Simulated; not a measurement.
## Sb (R-3m, 2 atoms in the cell): in-plane stress against strain, fitted and tested on a withheld row

System: Sb (R-3m, 2 atoms in the cell), 2 Sb in the cell. From the study “Sb (R-3m, 2 atoms in the cell) under biaxial strain in the (0001) plane, that of a and b”.

Method: DFT PBEsol, scalar-relativistic, plane waves, PAW; PAW set soft_1. Settings shared by all rows: cutoff 420 eV, 12×12×12 k-mesh. Spin-orbit coupling is left out, which can matter for the heavy elements here. The PAW files were made for PBE; the program adapts parts of them to the functional of the run, but their partial waves stay those of PBE, an approximation that was not tested in this session. Only the zone centre was solved, so an instability at another wavevector cannot show here.

Stress is positive in compression; energies are extrapolated to zero smearing, and E0 is that at rest; the edges not held and the atoms are relaxed in each cell; all runs use 12×12×12 k points and Methfessel-Paxton smearing of 0.2 eV.

Results; the value marked ? is withheld:

```csv
strain (%),in-plane stress (GPa)
-4,2.824
-3,2.292
-2,?
-1,0.934
0,-0.003
1,-1.023
2,-1.985
3,-2.885
4,-3.713
```

Q: What in-plane stress should the row at strain = -2 % hold? Fit a suitable law to the other rows.

**Law.** Hooke's law makes the stress proportional to the strain at first, and higher-order elasticity bends the line, so a cubic is fitted; stress is positive in compression. In symbols, σ = c0 + c1 x + c2 x² + c3 x³, x in %, with in-plane stress in GPa.

**Fit.** Least squares on 8 rows gives c0 = -0.024596, c1 = -0.95201, c2 = -0.027273 and c3 = 0.0086325.

```csv
strain (%),computed,fit,computed − fit
-4,2.824,2.7946,0.0294
-3,2.292,2.3529,-0.0609
-1,0.934,0.8915,0.0425
0,-0.003,-0.0246,0.0216
1,-1.023,-0.9952,-0.0278
2,-1.985,-1.9686,-0.0164
3,-2.885,-2.8930,0.0080
4,-3.713,-3.7165,0.0035
```

The slope at zero strain gives a biaxial modulus of −100 c1 = 95.2 GPa in the (0001) plane, that of a and b.

**Prediction.** At strain = -2 % the law predicts 1.7013 GPa. The computed value is 1.666 GPa, 0.0353 below the prediction (2.1 % of it). The row lies between fitted rows, so this is an interpolation. The miss is about equal to the rms residual of the fit, 0.0315.

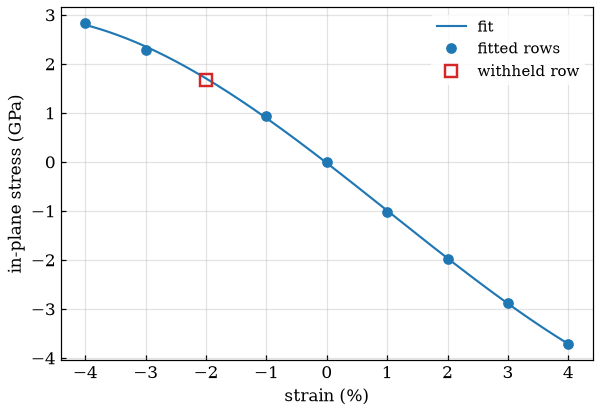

The rows, the fitted law and the withheld row.

Measured cost of this study's runs, whether or not they are used above (PBEsol, Sb, 2 atoms, k-mesh 12×12×12, cutoff 420 eV), all on 4 threads of Intel Xeon at 2.50GHz (Skylake/Cascade Lake), shared host:

| run | runs | wall time |
| --- | --- | --- |
| cell relaxation | 10 | 34 to 49 s each |
| DFPT phonons | 9 | 74 s to 2 min each |

[Logs are printed without paths, hosts, clocks, repeated set-up lines and the standing remarks that a program may print on its own settings, such as how far it seeks lower states.]

[Hosts, paths, dates, database ids (printed as entryN), source tags and the programs' standing remarks are cut or masked in the printed files.]
